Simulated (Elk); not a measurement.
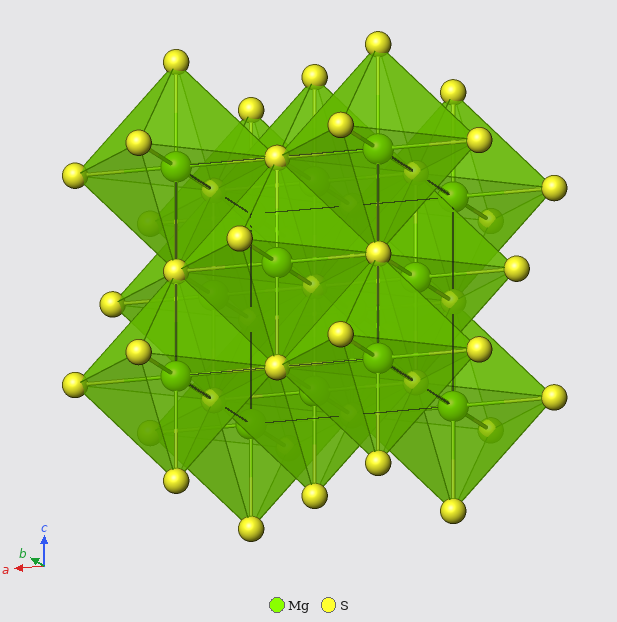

We look at a polyhedral model of the crystal from a general direction. The conventional unit cell is outlined; an atom on or near a face, edge or corner is repeated at each equivalent position. Some atoms of the next cells are drawn as well. Cell: a = 5.203 Å, b = 5.203 Å, c = 5.203 Å, α = 90.00°, β = 90.00°, γ = 90.00°.

Chemical formula MgS. The structure has Fm-3m (No. 225) symmetry and a face-centred cubic lattice. In terms of structure types, this is rock salt (NaCl type). It has 8 atoms to the cell (4 Mg, 4 S). The polyhedra are MgS6 octahedra; they share corners and edges. The neighbours of Mg are six S in an octahedral arrangement at about 2.6 Å. S is linked to six Mg in an octahedral arrangement at about 2.6 Å. The bonds build a three-dimensional framework.

The structure comes from a structure as deposited in the Crystallography Open Database. Earlier steps of the study may have refined or changed the cell and positions. It was set up as input for a calculation with Elk.

Time and hardware: the Elk run behind this (2 atoms in its input) lasted 92 s of wall time on one thread (processor not recorded).
